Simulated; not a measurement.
# Counting the atoms in a cell of MgSe

MgSe, cubic, space group Fm3̄m (No. 225); a = 5.454 Å. Cell and atoms were relaxed with r²SCAN with rVV10 dispersion.

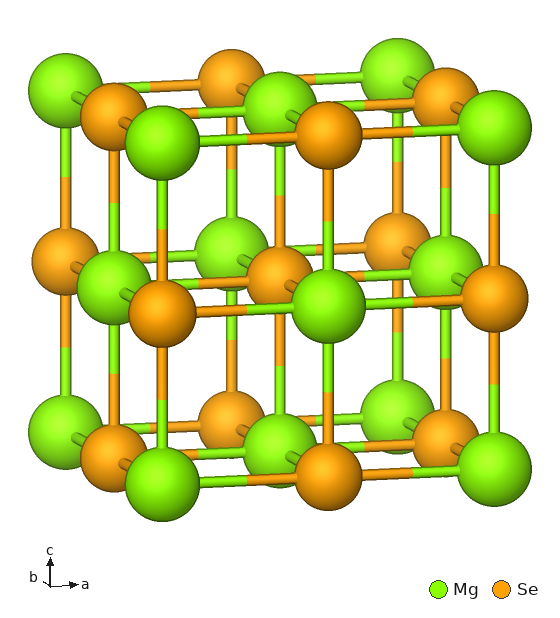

The picture shows more atoms than one cell owns: a corner is shared by eight cells, an edge by four and a face by two. That gives:

| element | place | drawn | share of each | atoms |
| --- | --- | --- | --- | --- |
| Mg | at a corner | 8 | 1/8 | 1 |
| Mg | on a face | 6 | 1/2 | 3 |
| Se | on an edge | 12 | 1/4 | 3 |
| Se | inside | 1 | 1 | 1 |

So the cell holds 4 Mg and 4 Se, which is four formula units of MgSe.

Its volume is 162.26 Å³ and the atoms in it weigh 413.10 u, so the density is 413.10 × 1.6605 / 162.26 = 4.23 g/cm³.

Cost of the run (cell relaxation, r2SCAN+rVV10, MgSe, 2 atoms, k-mesh 8×8×8, cutoff 500 eV): 4.4 s of wall time on 4 threads of Arm Neoverse V2, shared host.
